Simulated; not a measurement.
# Single-point calculation, with input and output: C

C (Fmmm, 4 atoms in the cell), computed with DFT PBE, scalar-relativistic, plane waves, PAW, no spin polarisation.

The structure derives from a Materials Project entry. It belongs to a series of runs on one base structure; here: states by energy: transport at constant relaxation time.

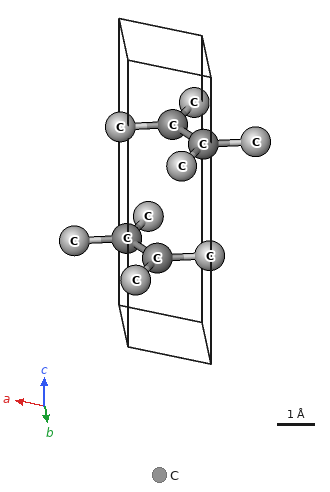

**Figure 1.** The structure as given in the input (ball-and-stick view of the cell of the calculation, seen at an oblique angle; neighbours outside the cell are drawn fainter). Near neighbours in the crystal (not all of them lie inside the picture): C has 3 C at 1.42 Å.

## The input
```yaml
crystal:
  lattice:
    - [1.233279486, -2.1360615852, 0.0]
    - [1.233279486, 2.1360615852, 0.0]
    - [0.0, 0.0, 8.745681296]
  atoms:
    - { symbol: C, position: [0.0833322022, 0.9166677978, 0.7500234453] }
    - { symbol: C, position: [0.5833322022, 0.4166677978, 0.2499765547] }
    - { symbol: C, position: [0.9166677978, 0.0833322022, 0.2499765547] }
    - { symbol: C, position: [0.4166677978, 0.5833322022, 0.7500234453] }
basis:
  ecutwfc: 420
kpoints:
  mp_grid: { grid: [18, 18, 6] }
hamiltonian:
  xc: pbe
scf:
  occupations: { method: fermi_dirac, width: 0.15 }
output:
  eigenvalues: true
  states_by_energy: {}
checkpoint:
  read: start.run
  write: ck
  compress: false
  write_wavefunctions: false
  write_every: 100000
```

Run on 1 thread of Intel Xeon (Granite Rapids), 32 GiB of memory available, shared host.

Command:
```bash
dft run input.yaml --threads 1 --pin off --max-ram 3072MiB --backend cpu --events-out ev --progress --plain --runs-dir out
```

## Log
```
Warning: checkpoint.read: basis.xc_grid differs: saved 2, current 1 (points along each axis for each point of the dense box; where the key is left out runs that use forces, runs that use the stress, dielectric runs by a finite field, finite-displacement phonons, runs of phonons.displacement_patterns under a GGA or a meta-GGA, phonons by method: dfpt, dielectric runs by the response, runs on support functions, runs on PAW files under a meta-GGA or a hybrid on one, runs at kind: all_electron or under a hybrid on a GGA, runs under a text's formulas of a gradient, and runs on PAW files that evaluate rPW86 or Becke's exchange or LYP's correlation can take a finer level, which can go by the root key accuracy; a number is taken as typed: the saved number, typed, holds this deck to the state's level, where the deck is accepted there); the SCF iterates at this deck's level from the saved density; a trajectory continued from that state goes on on another energy surface; basis.xc_grid: 2, typed and accepted, keeps it on the saved one
Engine: dft, x86_64-unknown-linux-gnu
Pseudopotentials: kind: paw
Pseudopotential: C, paw, valence charge 4, recommended cutoff 420 eV (normal), C.paw
Functional definition: PBE
  parameter kappa = 0.804
  parameter beta = 0.06672455060314922
  exchange = pbe_x(kappa = kappa, mu = beta*pi^2/3)
  correlation = pbe_c(beta = beta)
Crystal: 4 atoms, lattice volume = 46.079 Å³
Basis set: ecut = 420 eV, 863 PW (Γ)
Bands: 12, of which v1, the nominal top of the filled ones, is band 8 counted from 1 (7 counted from 0)
Symmetry: 8 space group operations
Space group: Cmme (ITA 67), of the structure as read, at distance tolerance 3.6e-5 Å
k-points: 364 of 1944
Non-local potential: C, projectors of the file, l = 0: 2, l = 1: 2, l = 2: 1
PAW form: soft (Blöchl's): semilocal exchange-correlation on the pseudo side does not see the compensation charge
PAW one-centre angular grid: C, 110 points (default); XC on 64 Gauss nodes
Initial density: read from a saved state, or passed on in memory by an earlier SCF of this step, an earlier step, the calling program or the single point that the run made first
Initial wavefunctions: pseudopotential atomic-orbital guess
Functional: x = pbe(κ = 0.804, μ = 0.2195149727645171), c = pbe(β = 0.06672455060314922)
iter 1 solved again at ethr=9.26e-8 eV; its pass at ethr=3.10e-3 eV (dr2=1.48e-5 eV) is discarded
SCF iter   1: F=—  HF=-1003.777180 eV  |F-HF|=—  |Δ(HF+E_count)|=         —  Δρ=1.34e-6  dr2=3.45e-10  ethr=9.26e-8  ⟨swp⟩=3.7  Hψ=38643  notcnv=0
eigensolver tolerance schedule: the retry pair's looser diagonalisation over-reported the residual by 42895.91 of it (diagonalisation noise at an unbounded share of the residual, at the tolerance the schedule requests for it); recorded, not acted on — ethr = c·dr2/N_el stays at c = 1.0e-1
preconditioner: auto → none  [metal: Δε(μ)=0.018 eV  Ē_g=15.269 eV  σ=0.150 eV  W_gap=0.03  n_scr=6 (ndim 8)  ℏωp=21.9 eV  f_vac=0.257  D(μ)=0.09/eV (n_scr^D=0)]
SCF iter   2: F=-1003.777180 eV  HF=-1003.777180 eV  |F-HF|=5.71e-9  |Δ(HF+E_count)|=   1.75e-8  Δρ=7.54e-7  dr2=1.05e-10  ethr=2.16e-12  ⟨swp⟩=6.1  Hψ=18662  notcnv=0
SCF 1 converged in 2 iterations: F = -1003.777180 eV  dr2 = 1.05e-10
  greatest PAW one-centre occupation: 0.672 electrons in one spin orbital (limit 2), on the C atom at site 2 (counted from 0), in its partial waves of l = 0
NSCF: frozen V_eff on 8 k-points
SCF converged after 2 iterations
Free energy (F): -1003.777180 eV
Harris-Foulkes:  -1003.777180 eV  (|F-HF|=5.71e-9)
Internal energy: -1003.771235 eV  (E = F + TS)
E sigma→0 (E₀):  -1003.774208 eV
Entropy (-TS):   -0.005945 eV (-1.486 meV/atom)
Fermi energy:    4.381361 eV
--- Per-component energies (eV) ---
  E_band       = -76.219300
  E_kinetic    = 363.201208
  E_local      = -941.394161  (includes V_loc(G=0)·N_el)
  E_nonlocal   = 109.136218
  E_hartree    = 328.750512
  E_xc         = -191.837779
  E_vxc        = -237.476069  (∫ρ·V_xc dr)
  E_paw        = -397.353918  (= ΣΔE_a)
  E_vpaw       = -27.187407  (= ΣTr[D̂ρ^β])
  E_aug_tail   = 0.000030  (compensation charges beyond the density's cutoff)
  E_ewald      = -274.273345
  E_smearing   = -0.005945  (= −TS)
  E_closure    = -0.000000  (closes the sum)
  Σ components = -1003.777180   (vs F -1003.777180, Δ=0.00e0)
--- Band table (eV; the first three rows and the last of 364) ---
  k-point 0: bands = ["-15.1473", "-15.1197", "-3.4321", "-3.0261", "1.3349", "1.3354", "1.3362", "1.3364", "7.4007", "10.4807", "12.7012", "12.7043"]
  k-point 1: bands = ["-15.1455", "-15.1216", "-3.4067", "-3.0553", "1.3351", "1.3357", "1.3363", "1.3364", "7.5397", "10.1069", "12.7011", "12.7041"]
  k-point 2: bands = ["-15.1405", "-15.1267", "-3.3363", "-3.1338", "1.3348", "1.3355", "1.3356", "1.3357", "7.9428", "9.3423", "12.7019", "12.7042"]
  k-point 363: bands = ["-9.8971", "-9.8971", "-8.8591", "-8.8591", "-2.0489", "-2.0489", "2.0214", "2.0216", "6.0602", "6.0604", "11.7476", "11.7476"]
```

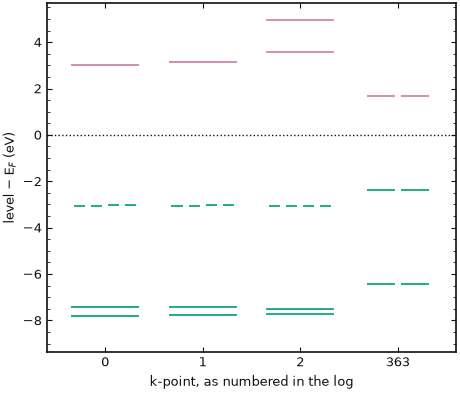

**Figure 2.** Kohn–Sham levels near the Fermi level (dotted) at the few k-points that the log prints; levels within 0.02 eV of each other stand side by side. The system is metallic on the full mesh.

## Summary

```json
{"quantity": "outcome", "value": "converged"}
{"quantity": "space group (tolerance 0.01 Å)", "value": "Fmmm (69)"}
{"quantity": "electrons treated", "value": "16"}
{"quantity": "free energy", "value": "−1003.7772 eV"}
{"quantity": "Fermi energy", "value": "4.381 eV"}
{"quantity": "gap on the k-point mesh", "value": "none (metallic)"}
{"quantity": "wall time", "value": "43 s"}
{"quantity": "peak memory", "value": "0.72 GiB"}
```

## Remarks

Results for this metal are sensitive to the k-point mesh.
